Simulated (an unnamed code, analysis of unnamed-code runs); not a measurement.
# A hop of F in NaZnF3 (Pnma), charge +1, part 3 of 4

How high is the barrier when F changes place in NaZnF3 (Pnma)? The case: V_F hop (2.8 Å), charge +1, in a cell of 40 host atoms with 1 F taken out.

unnamed code; plane-wave PAW DFT, r2SCAN; nudged elastic band between two relaxed defect structures at fixed charge in a uniform background.

So far: The structure; Relaxation of the start point, charge +1; Relaxation of the end point, charge +1.

## (4) Nudged elastic band, charge +1

7 movable images are laid between the ends on a pair-potential path, which keeps atoms from colliding in the first guess. Each image feels the true force across the path and a spring force along it. The highest image is set to climb to the top of the path.

This step: plane-wave PAW DFT, r2SCAN; nudged elastic band between two relaxed defect structures at fixed charge in a uniform background.

File qp1.neb/input.yaml:

```yaml
crystal:
  lattice:
    - [0.0, 7.72081471, 5.36339129]
    - [5.58356495, 0.0, 5.36339129]
    - [5.58356495, 7.72081471, 0.0]
  atoms:
    - { symbol: Na, position: [0.42446052, 0.60187619, 0.33934944] }
    - { symbol: Na, position: [0.9110981, 0.1152681, 0.82588708] }
    - { symbol: Na, position: [0.11410246, 0.40500595, 0.13623084] }
    - { symbol: Na, position: [0.60420471, 0.91561932, 0.64609887] }
    - { symbol: Na, position: [0.38455923, 0.09906685, 0.35095523] }
    - { symbol: Na, position: [0.89944472, 0.58416795, 0.86582818] }
    - { symbol: Na, position: [0.08733156, 0.89491548, 0.16304709] }
    - { symbol: Na, position: [0.56901225, 0.38802197, 0.68135396] }
    - { symbol: Zn, position: [0.0189371, 0.49830366, 0.50371277] }
    - { symbol: Zn, position: [0.49694087, -0.00163516, 0.00042732] }
    - { symbol: Zn, position: [-0.00156458, -0.00379023, 0.50001248] }
    - { symbol: Zn, position: [0.50030751, 0.50230145, -0.00028975] }
    - { symbol: Zn, position: [0.25063086, 0.7519969, 0.75004217] }
    - { symbol: Zn, position: [0.75035713, 0.24435176, 0.25189416] }
    - { symbol: Zn, position: [0.24993311, 0.24540129, 0.75341281] }
    - { symbol: Zn, position: [0.74665979, 0.77064814, 0.23139039] }
    - { symbol: F, position: [0.42450091, 0.27665584, 0.02000821] }
    - { symbol: F, position: [0.92246528, 0.77295874, 0.51301951] }
    - { symbol: F, position: [0.2777884, 0.91992197, 0.28577049] }
    - { symbol: F, position: [0.77507153, 0.43024637, 0.76192923] }
    - { symbol: F, position: [0.02875845, 0.75751819, 0.03772825] }
    - { symbol: F, position: [0.53196549, 0.26501326, 0.52714537] }
    - { symbol: F, position: [0.264311, 0.03394265, 0.67035802] }
    - { symbol: F, position: [0.78050958, 0.52511101, 0.18644955] }
    - { symbol: F, position: [0.06392301, 0.24157292, 0.46992508] }
    - { symbol: F, position: [0.57999977, 0.71816571, 0.98608544] }
    - { symbol: F, position: [0.2124975, 0.57356286, 0.22161687] }
    - { symbol: F, position: [0.72316756, 0.07370877, 0.71835374] }
    - { symbol: F, position: [0.48837788, 0.71705532, 0.47525775] }
    - { symbol: F, position: [0.96457162, 0.2332091, 0.97253971] }
    - { symbol: F, position: [0.23032593, 0.47081172, 0.82584454] }
    - { symbol: F, position: [0.73730553, 0.95814113, 0.32785305] }
    - { symbol: F, position: [0.44626741, 0.66287743, 0.80408203] }
    - { symbol: F, position: [0.9503403, 0.15745265, 0.29998771] }
    - { symbol: F, position: [0.16769425, 0.45442664, 0.59243805] }
    - { symbol: F, position: [0.65791078, 0.96420326, 0.0826196] }
    - { symbol: F, position: [0.33806992, 0.04910935, 0.9123009] }
    - { symbol: F, position: [0.05244988, 0.8435397, 0.69755939] }
    - { symbol: F, position: [0.55281279, 0.34321855, 0.19790799] }
total_charge: 1
basis:
  ecutwfc: 500
  xc_grid: 2
hamiltonian:
  xc: r2scan
kpoints:
  mp_grid: { grid: [1, 1, 1] }
scf:
  occupations: { method: fixed }
  max_iter: 100
output:
  forces: true
neb:
  images: 7
  f_tol: 0.05
  climbing: true
  initial_path: idpp
  max_iterations: 45
  order_check: false
  final_atoms:
    - { symbol: Na, position: [0.42077357, 0.60374847, 0.3346406] }
    - { symbol: Na, position: [0.90099848, 0.09401443, 0.86721666] }
    - { symbol: Na, position: [0.11020811, 0.4191269, 0.12888086] }
[... 4 atom lines left out ...]
    - { symbol: Na, position: [0.58199806, 0.39571803, 0.6676527] }
    - { symbol: Zn, position: [-0.01001832, 0.51941593, 0.50573269] }
[... 1 atom line left out ...]
    - { symbol: Zn, position: [-0.00785923, -0.01353096, 0.50608358] }
[... 6 atom lines left out ...]
    - { symbol: F, position: [0.8961617, 0.78357812, 0.53454507] }
[... 1 atom line left out ...]
    - { symbol: F, position: [0.7844911, 0.40963933, 0.7756026] }
[... 4 atom lines left out ...]
    - { symbol: F, position: [-0.14637769, 0.52776356, 0.41127631] }
[... 1 atom line left out ...]
    - { symbol: F, position: [0.21909943, 0.56860669, 0.23164055] }
    - { symbol: F, position: [0.73636586, 0.08963918, 0.71940682] }
[... 5 atom lines left out ...]
    - { symbol: F, position: [0.95563555, 0.15953407, 0.30589106] }
    - { symbol: F, position: [0.15606158, 0.44816928, 0.58716215] }
[... 3 atom lines left out ...]
    - { symbol: F, position: [0.56100543, 0.33786377, 0.19392581] }
```

On the command line:

```console
$ dft run input.yaml --threads 4 --pin off --max-ram 7536MiB --backend cpu --events-out ev --progress --plain --runs-dir out
```

Numbers of over 12 decimals in the logs are rounded to 6 here.

The program printed:

```text
[...]
Warning: neb: disabling space-group detection — the band's intermediate images generally break the endpoint symmetry, so no spatial operation reduces the k-mesh or symmetrises the density, except that a semilocal band can use its path's symmetry ahead of [...]
[...]
parallel-image band execution: 4 concurrent image workers
NEB image 0
Crystal: 39 atoms, lattice volume = 462.428 Å³
Basis set: ecut = 500 eV, 11715 PW (Γ), exchange–correlation on 144×120×144 points (8 copies of the dense FFT grid, shifted against one another)
Bands: 203, of which v1, the nominal top of the filled ones, is band 164 counted from 1 (163 counted from 0)
Symmetry: 1 space group operations
k-points: 1
[...]
SCF iter   1: F=-57183.062361 eV  HF=-57184.029893 eV  |F-HF|=9.68e-1  |Δ(HF+E_count)|=         —  Δρ=2.53e-2  dr2=1.68e0  dr2_τ=7.05e-1  ethr=1.77e-3  ⟨swp⟩=5.0  Hψ=619  notcnv=0  defer=37
[...]
SCF iter  11: F=-57183.846914 eV  HF=-57183.846914 eV  |F-HF|=5.66e-9  |Δ(HF+E_count)|=   1.59e-8  Δρ=1.73e-6  dr2=1.19e-8  dr2_τ=7.82e-10  ethr=3.05e-11  ⟨swp⟩=4.0  Hψ=637  notcnv=0
SCF 1 converged in 11 iterations: F = -57183.846914 eV  dr2 = 1.19e-8
[...]
NSCF: frozen V_eff on 1 k-points
NEB image 8
SCF iter   1: F=-57182.982055 eV  HF=-57183.986603 eV  |F-HF|=1.00e0  |Δ(HF+E_count)|=         —  Δρ=2.54e-2  dr2=1.72e0  dr2_τ=7.08e-1  ethr=1.77e-3  ⟨swp⟩=5.0  Hψ=612  notcnv=0  defer=37
[...]
SCF iter  11: F=-57183.786167 eV  HF=-57183.786167 eV  |F-HF|=7.57e-9  |Δ(HF+E_count)|=   2.03e-8  Δρ=1.76e-6  dr2=1.28e-8  dr2_τ=7.83e-10  ethr=3.05e-11  ⟨swp⟩=4.0  Hψ=635  notcnv=0
SCF 2 converged in 11 iterations: F = -57183.786167 eV  dr2 = 1.28e-8
[...]
NEB end point (image 0): max|allowed force component| = 3.374e-3 eV/Å (the criterion of neb.relax_end_points is 1.000e-2)
NEB end point (image 8): max|allowed force component| = 3.446e-3 eV/Å (the criterion of neb.relax_end_points is 1.000e-2)
NEB image 1
SCF iter   1: F=-57182.894371 eV  HF=-57183.855695 eV  |F-HF|=9.61e-1  |Δ(HF+E_count)|=         —  Δρ=2.53e-2  dr2=1.67e0  dr2_τ=7.08e-1  ethr=1.77e-3  ⟨swp⟩=5.0  Hψ=617  notcnv=0  defer=37
[...]
SCF iter  11: F=-57183.677232 eV  HF=-57183.677232 eV  |F-HF|=5.00e-9  |Δ(HF+E_count)|=   2.39e-8  Δρ=1.59e-6  dr2=1.02e-8  dr2_τ=6.17e-10  ethr=3.05e-11  ⟨swp⟩=4.0  Hψ=635  notcnv=0
SCF 3 converged in 11 iterations: F = -57183.677232 eV  dr2 = 1.02e-8
NEB image 2
SCF iter   1: F=-57182.557593 eV  HF=-57183.516659 eV  |F-HF|=9.59e-1  |Δ(HF+E_count)|=         —  Δρ=2.53e-2  dr2=1.67e0  dr2_τ=7.14e-1  ethr=1.77e-3  ⟨swp⟩=5.0  Hψ=617  notcnv=0  defer=37
[...]
SCF iter  11: F=-57183.341415 eV  HF=-57183.341415 eV  |F-HF|=4.58e-9  |Δ(HF+E_count)|=   2.76e-8  Δρ=1.49e-6  dr2=8.81e-9  dr2_τ=5.14e-10  ethr=3.05e-11  ⟨swp⟩=4.0  Hψ=636  notcnv=0
SCF 4 converged in 11 iterations: F = -57183.341415 eV  dr2 = 8.81e-9
NEB image 3
SCF iter   1: F=-57182.259354 eV  HF=-57183.218047 eV  |F-HF|=9.59e-1  |Δ(HF+E_count)|=         —  Δρ=2.54e-2  dr2=1.67e0  dr2_τ=7.18e-1  ethr=1.77e-3  ⟨swp⟩=5.0  Hψ=617  notcnv=0  defer=37
[...]
SCF iter  11: F=-57183.044879 eV  HF=-57183.044879 eV  |F-HF|=3.70e-9  |Δ(HF+E_count)|=   2.67e-8  Δρ=1.38e-6  dr2=7.31e-9  dr2_τ=4.30e-10  ethr=3.05e-11  ⟨swp⟩=4.0  Hψ=636  notcnv=0
SCF 5 converged in 11 iterations: F = -57183.044879 eV  dr2 = 7.31e-9
NEB image 4
SCF iter   1: F=-57182.123073 eV  HF=-57183.083285 eV  |F-HF|=9.60e-1  |Δ(HF+E_count)|=         —  Δρ=2.54e-2  dr2=1.67e0  dr2_τ=7.19e-1  ethr=1.77e-3  ⟨swp⟩=5.0  Hψ=617  notcnv=0  defer=37
[...]
SCF iter  11: F=-57182.910128 eV  HF=-57182.910128 eV  |F-HF|=3.45e-9  |Δ(HF+E_count)|=   2.65e-8  Δρ=1.35e-6  dr2=7.22e-9  dr2_τ=4.06e-10  ethr=3.05e-11  ⟨swp⟩=4.0  Hψ=637  notcnv=0
SCF 6 converged in 11 iterations: F = -57182.910128 eV  dr2 = 7.22e-9
NEB image 5
SCF iter   1: F=-57182.194496 eV  HF=-57183.161167 eV  |F-HF|=9.67e-1  |Δ(HF+E_count)|=         —  Δρ=2.54e-2  dr2=1.67e0  dr2_τ=7.18e-1  ethr=1.77e-3  ⟨swp⟩=5.0  Hψ=613  notcnv=0  defer=37
[...]
SCF iter  11: F=-57182.985130 eV  HF=-57182.985130 eV  |F-HF|=4.48e-9  |Δ(HF+E_count)|=   2.98e-8  Δρ=1.47e-6  dr2=8.96e-9  dr2_τ=4.71e-10  ethr=3.05e-11  ⟨swp⟩=4.0  Hψ=637  notcnv=0
SCF 7 converged in 11 iterations: F = -57182.985130 eV  dr2 = 8.96e-9
NEB image 6
SCF iter   1: F=-57182.458438 eV  HF=-57183.433482 eV  |F-HF|=9.75e-1  |Δ(HF+E_count)|=         —  Δρ=2.54e-2  dr2=1.68e0  dr2_τ=7.15e-1  ethr=1.77e-3  ⟨swp⟩=5.0  Hψ=613  notcnv=0  defer=37
[...]
SCF iter  11: F=-57183.251047 eV  HF=-57183.251047 eV  |F-HF|=5.88e-9  |Δ(HF+E_count)|=   2.94e-8  Δρ=1.59e-6  dr2=1.04e-8  dr2_τ=5.59e-10  ethr=3.05e-11  ⟨swp⟩=4.0  Hψ=637  notcnv=0
SCF 8 converged in 11 iterations: F = -57183.251047 eV  dr2 = 1.04e-8
NEB image 7
SCF iter   1: F=-57182.797006 eV  HF=-57183.783908 eV  |F-HF|=9.87e-1  |Δ(HF+E_count)|=         —  Δρ=2.54e-2  dr2=1.70e0  dr2_τ=7.10e-1  ethr=1.77e-3  ⟨swp⟩=5.0  Hψ=612  notcnv=0  defer=37
[...]
SCF iter  11: F=-57183.593434 eV  HF=-57183.593434 eV  |F-HF|=6.89e-9  |Δ(HF+E_count)|=   2.49e-8  Δρ=1.67e-6  dr2=1.14e-8  dr2_τ=6.68e-10  ethr=3.05e-11  ⟨swp⟩=4.0  Hψ=637  notcnv=0
SCF 9 converged in 11 iterations: F = -57183.593434 eV  dr2 = 1.14e-8
NEB iter   1: max|band force component| = 1.972e0 eV/Å  barrier→ = 0.9368 eV  barrier← = 0.8760 eV  Δτ_max = 0.1873 Å  (99 SCF iters)
NEB image 1
[...]
iter 1 solved again at ethr=1.91e-5 eV; its pass at ethr=3.10e-3 eV (dr2=6.26e-2 eV) is discarded
[...]
SCF iter   9: F=-57183.753160 eV  HF=-57183.753160 eV  |F-HF|=4.68e-9  |Δ(HF+E_count)|=   2.52e-8  Δρ=2.18e-6  dr2=1.33e-8  dr2_τ=8.14e-10  ethr=3.05e-11  ⟨swp⟩=4.0  Hψ=643  notcnv=0
SCF 10 converged in 9 iterations: F = -57183.753160 eV  dr2 = 1.33e-8
NEB image 2
[...]
SCF iter   9: F=-57183.567278 eV  HF=-57183.567278 eV  |F-HF|=2.45e-9  |Δ(HF+E_count)|=   6.58e-8  Δρ=2.91e-6  dr2=2.78e-8  dr2_τ=1.85e-9  ethr=3.05e-11  ⟨swp⟩=4.0  Hψ=691  notcnv=0
SCF 11 converged in 9 iterations: F = -57183.567278 eV  dr2 = 2.78e-8
NEB image 3
[...]
SCF iter   9: F=-57183.394975 eV  HF=-57183.394975 eV  |F-HF|=3.20e-9  |Δ(HF+E_count)|=   9.28e-8  Δρ=3.32e-6  dr2=4.07e-8  dr2_τ=2.59e-9  ethr=3.05e-11  ⟨swp⟩=4.0  Hψ=679  notcnv=0
SCF 12 converged in 9 iterations: F = -57183.394975 eV  dr2 = 4.07e-8
NEB image 4
[...]
NEB iter   8: max|band force component| = 5.794e-2 eV/Å  barrier→ = 0.3764 eV  barrier← = 0.3156 eV  CI = image 5  Δτ_max = 0.0238 Å  (8 SCF iters)
NEB image 1
[...]
SCF iter   7: F=-57183.799684 eV  HF=-57183.799684 eV  |F-HF|=6.98e-9  |Δ(HF+E_count)|=   1.09e-7  Δρ=3.56e-6  dr2=5.16e-8  dr2_τ=3.69e-9  ethr=3.05e-11  ⟨swp⟩=4.0  Hψ=684  notcnv=0
SCF 47 converged in 7 iterations: F = -57183.799684 eV  dr2 = 5.16e-8
NEB image 2
[...]
SCF iter   7: F=-57183.698216 eV  HF=-57183.698216 eV  |F-HF|=3.83e-9  |Δ(HF+E_count)|=   1.35e-7  Δρ=4.65e-6  dr2=9.00e-8  dr2_τ=5.96e-9  ethr=3.05e-11  ⟨swp⟩=5.0  Hψ=752  notcnv=0
SCF 48 converged in 7 iterations: F = -57183.698216 eV  dr2 = 9.00e-8
NEB image 3
[...]
SCF iter   8: F=-57183.600725 eV  HF=-57183.600725 eV  |F-HF|=4.18e-9  |Δ(HF+E_count)|=   1.05e-8  Δρ=2.27e-6  dr2=2.02e-8  dr2_τ=1.39e-9  ethr=3.05e-11  ⟨swp⟩=4.0  Hψ=643  notcnv=0
SCF 49 converged in 8 iterations: F = -57183.600725 eV  dr2 = 2.02e-8
NEB image 4
[...]
SCF iter   8: F=-57183.511128 eV  HF=-57183.511128 eV  |F-HF|=1.54e-8  |Δ(HF+E_count)|=   1.07e-7  Δρ=3.66e-6  dr2=4.09e-8  dr2_τ=3.79e-9  ethr=3.05e-11  ⟨swp⟩=4.0  Hψ=690  notcnv=0
SCF 50 converged in 8 iterations: F = -57183.511128 eV  dr2 = 4.09e-8
NEB image 5
[...]
SCF iter   7: F=-57183.470908 eV  HF=-57183.470908 eV  |F-HF|=1.73e-9  |Δ(HF+E_count)|=   1.14e-7  Δρ=2.84e-6  dr2=3.30e-8  dr2_τ=2.05e-9  ethr=3.05e-11  ⟨swp⟩=4.0  Hψ=642  notcnv=0
SCF 51 converged in 7 iterations: F = -57183.470908 eV  dr2 = 3.30e-8
NEB image 6
[...]
SCF iter   8: F=-57183.537199 eV  HF=-57183.537199 eV  |F-HF|=2.29e-8  |Δ(HF+E_count)|=   1.36e-7  Δρ=3.97e-6  dr2=4.64e-8  dr2_τ=4.29e-9  ethr=3.05e-11  ⟨swp⟩=4.0  Hψ=689  notcnv=0
SCF 52 converged in 8 iterations: F = -57183.537199 eV  dr2 = 4.64e-8
NEB image 7
[...]
SCF iter   8: F=-57183.707149 eV  HF=-57183.707149 eV  |F-HF|=8.12e-9  |Δ(HF+E_count)|=   8.80e-8  Δρ=2.70e-6  dr2=2.35e-8  dr2_τ=2.06e-9  ethr=3.05e-11  ⟨swp⟩=4.0  Hψ=688  notcnv=0
SCF 53 converged in 8 iterations: F = -57183.707149 eV  dr2 = 2.35e-8
NEB image 1
[...]
NEB image 2
[...]
NEB image 3
[...]
NEB image 4
[...]
NEB image 6
[...]
NEB image 7
[...]
NEB image 5
[...]
the band table was solved once a step of the walk had ended and its energy, with any forces and stress, was formed, with the checks that follow a solve (856 applications of the Hamiltonian). They found nothing against the state; [...]
NEB iter   9: max|band force component| = 4.673e-2 eV/Å  barrier→ = 0.3760 eV  barrier← = 0.3153 eV  CI = image 5  Δτ_max = 0.0000 Å  (53 SCF iters)
NEB image 5
[...]
SCF iter   2: F=-57183.470908 eV  HF=-57183.470908 eV  |F-HF|=2.02e-9  |Δ(HF+E_count)|=   4.90e-9  Δρ=1.57e-6  dr2=1.34e-8  dr2_τ=7.52e-10  ethr=1.01e-11  ⟨swp⟩=3.0  Hψ=535  notcnv=0
SCF 54 converged in 2 iterations: F = -57183.470908 eV  dr2 = 1.34e-8
[...]
SCF converged after 2 iterations
Free energy (F): -57183.470908 eV
[...]
Internal energy: -57183.470908 eV  (E = F + TS)
E sigma→0 (E₀):  -57183.470908 eV
Fermi energy:    2.985608 eV
[...]
--- Forces (eV/Å), atoms counted from 1 ---
  atom   1  Na     0.00252962     0.00656689     0.00046507
  atom   2  Na    -0.00217697    -0.00018755    -0.00031880
  atom   3  Na     0.00207139    -0.00170765    -0.00129513
  [... 4 atoms left out ...]
  atom   8  Na     0.00190283    -0.00141538     0.00428897
  atom   9  Zn     0.00029878    -0.00669016     0.00198335
  [... 1 atom left out ...]
  atom  11  Zn    -0.00824034    -0.00060254    -0.00090661
  [... 8 atoms left out ...]
  atom  20  F     -0.00238786    -0.00182273    -0.00239423
  [... 4 atoms left out ...]
  atom  25  F      0.00001074     0.00478157     0.00249658
  [... 1 atom left out ...]
  atom  27  F     -0.00107854    -0.00074224     0.00405043
  atom  28  F      0.00734418     0.00300116     0.00087347
  [... 5 atoms left out ...]
  atom  34  F     -0.00073154    -0.00044089    -0.00240720
  [... 5 atoms left out ...]
  max |Σ_I F_I| component: 7.15e-3 eV/Å
--- Band table (eV) ---
[...]
this run last wrote the band of iteration 9 to <dir>; this run last wrote the band within `neb.f_tol` of iteration 7 to <dir>
--- NEB band (9 images, 9 band iterations, 472 SCF iterations) ---
  forward barrier  = 0.376005 eV
  backward barrier = 0.315259 eV
  climbing image's point = of an order that was not read
  energies are F+E_penalty+E_count in eV, relative to image 0
  image     s (Å)  Δ vs image 0  max|band force component| (eV/Å)
      0    0.0000      0.000000                                 —
      1    0.3570      0.047229                          1.020e-2
      2    0.7138      0.148697                          1.700e-2
      3    1.0708      0.246189                          3.310e-2
      4    1.4275      0.335785                          4.673e-2
  *   5    1.7843      0.376005                          1.025e-2
      6    2.2105      0.309714                          3.362e-2
      7    2.6365      0.139765                          2.057e-2
      8    3.0626      0.060747                                 —
  climbing-image geometry (image 5):
  cell:  # Å, volume = 462.4281 Å³
    - [0.0, 7.72081471, 5.36339129]
    - [5.58356495, 0.0, 5.36339129]
    - [5.58356495, 7.72081471, 0.0]
  atoms:
    - { symbol: Na, position: [0.411178, 0.609508, 0.335054] }
    - { symbol: Na, position: [0.902742, 0.109980, 0.850078] }
    - { symbol: Na, position: [0.108740, 0.402810, 0.127892] }
    - { symbol: Na, position: [0.597147, 0.918838, 0.650377] }
    - { symbol: Na, position: [0.414762, 0.079542, 0.351709] }
    - { symbol: Na, position: [0.896735, 0.588650, 0.860839] }
    - { symbol: Na, position: [0.090903, 0.895073, 0.152054] }
    - { symbol: Na, position: [0.592205, 0.394970, 0.659401] }
    - { symbol: Zn, position: [0.002052, 0.512393, 0.506341] }
    - { symbol: Zn, position: [0.493925, 0.007132, 0.004303] }
    - { symbol: Zn, position: [-0.012605, 0.000964, 0.502755] }
    - { symbol: Zn, position: [0.500465, 0.505449, 0.001783] }
    - { symbol: Zn, position: [0.253400, 0.751110, 0.746638] }
    - { symbol: Zn, position: [0.751260, 0.241921, 0.252686] }
    - { symbol: Zn, position: [0.252528, 0.247826, 0.749930] }
    - { symbol: Zn, position: [0.751842, 0.753820, 0.235964] }
    - { symbol: F, position: [0.421223, 0.283289, 0.022243] }
    - { symbol: F, position: [0.908197, 0.778605, 0.529440] }
    - { symbol: F, position: [0.269447, 0.949628, 0.297638] }
    - { symbol: F, position: [0.781118, 0.427594, 0.789190] }
    - { symbol: F, position: [0.032375, 0.755527, 0.033720] }
    - { symbol: F, position: [0.535179, 0.259001, 0.528845] }
    - { symbol: F, position: [0.267609, 0.031920, 0.669820] }
    - { symbol: F, position: [0.786147, 0.519740, 0.178544] }
    - { symbol: F, position: [-0.079550, 0.392131, 0.440772] }
    - { symbol: F, position: [0.573301, 0.728186, 0.992039] }
    - { symbol: F, position: [0.228204, 0.587400, 0.227951] }
    - { symbol: F, position: [0.726556, 0.080336, 0.722818] }
    - { symbol: F, position: [0.486023, 0.713226, 0.472913] }
    - { symbol: F, position: [0.973551, 0.221647, 0.976914] }
    - { symbol: F, position: [0.227319, 0.477232, 0.817294] }
    - { symbol: F, position: [0.731296, 0.952729, 0.330121] }
    - { symbol: F, position: [0.451251, 0.661235, 0.800079] }
    - { symbol: F, position: [0.954899, 0.141291, 0.295721] }
    - { symbol: F, position: [0.164559, 0.442376, 0.587705] }
    - { symbol: F, position: [0.658864, 0.952673, 0.088210] }
    - { symbol: F, position: [0.339726, 0.053817, 0.912797] }
    - { symbol: F, position: [0.051462, 0.860105, 0.692459] }
    - { symbol: F, position: [0.555577, 0.339186, 0.200610] }
```

Wall time 8 min (4 threads of Intel Xeon Platinum 8488C (Sapphire Rapids), shared host); peak memory 2.7 GiB; 26 min of CPU time.

The column dr2 measures how far the density is from self-consistency, as an energy; F and HF (Harris–Foulkes) agree once it is small.

The path, image by image:

```tsv
image	path (Å)	energy (eV)	F25: x, y, z (Å)
0	0.000	0.0000	3.973, 4.122, 1.638
1	0.357	0.0472	4.055, 3.885, 1.629
2	0.714	0.1487	4.179, 3.619, 1.584
3	1.071	0.2462	4.324, 3.340, 1.555
4	1.428	0.3358	4.486, 3.055, 1.588
5	1.784	0.3760	4.651, 2.789, 1.676
6	2.210	0.3097	4.860, 2.483, 1.814
7	2.637	0.1398	5.064, 2.207, 1.962
8	3.063	0.0607	5.243, 2.045, 2.046
```

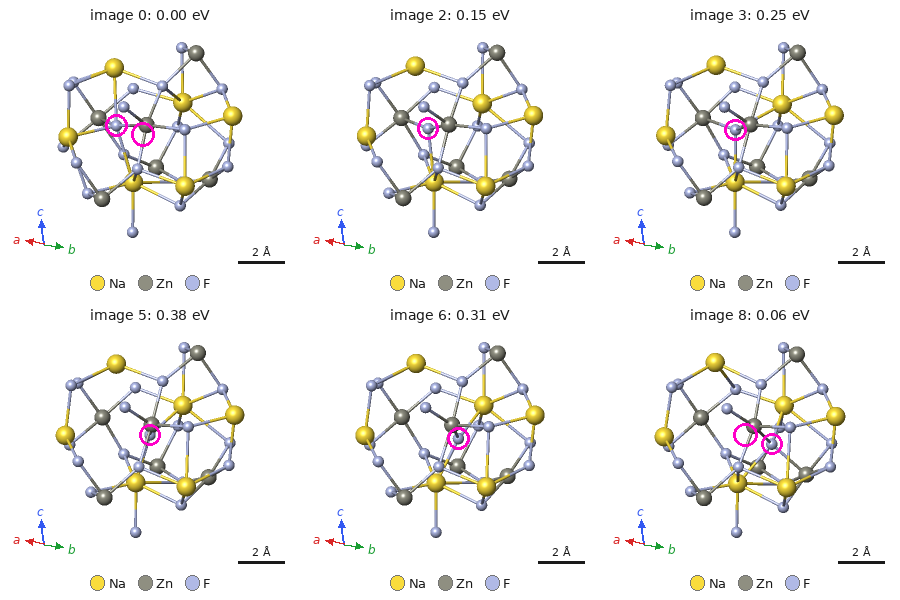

Images along the path; F25 is ringed. A ring with no atom in it marks the middle of the ideal hop.

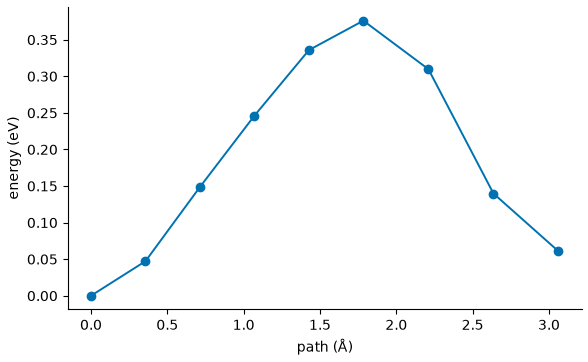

Energy along the path.

Read from the output:

- free energy: -57183.4709 eV
- barrier forward: 0.3760 eV
- barrier backward: 0.3153 eV
- end less start: 0.06075 eV
- hop length: 2.468 Å

Track of the atom that was set to move:

```tsv
image	x (Å)	y (Å)	z (Å)	nearest neighbour	distance (Å)
0	3.973	4.122	1.638	Zn	1.982
1	4.055	3.885	1.629	Zn	1.959
2	4.179	3.619	1.584	Zn	1.938
3	4.324	3.34	1.555	Zn	1.925
4	4.486	3.055	1.588	Zn	1.902
5	4.651	2.789	1.676	Zn	1.881
6	4.86	2.483	1.814	Zn	1.89
7	5.064	2.207	1.962	Zn	1.934
8	5.243	2.045	2.046	Zn	1.969
```

The band met its tolerance of 0.05 eV/Å after 9 iterations, with image 5 on top (the start counts as 0). F25, which moves farthest between the ends, has 2 Zn at 1.98 to 2.07 Å nearest at the start and 1 Zn at 1.88 Å at the top.

(Part 3 of 4 ends here.)

[Logs are printed without paths, hosts, clocks, repeated set-up lines and the standing remarks that a program may print on its own settings, such as how far it seeks lower states.]

[Hosts, paths, dates, database ids (printed as entryN), source tags and the programs' standing remarks are cut or masked in the printed files.]
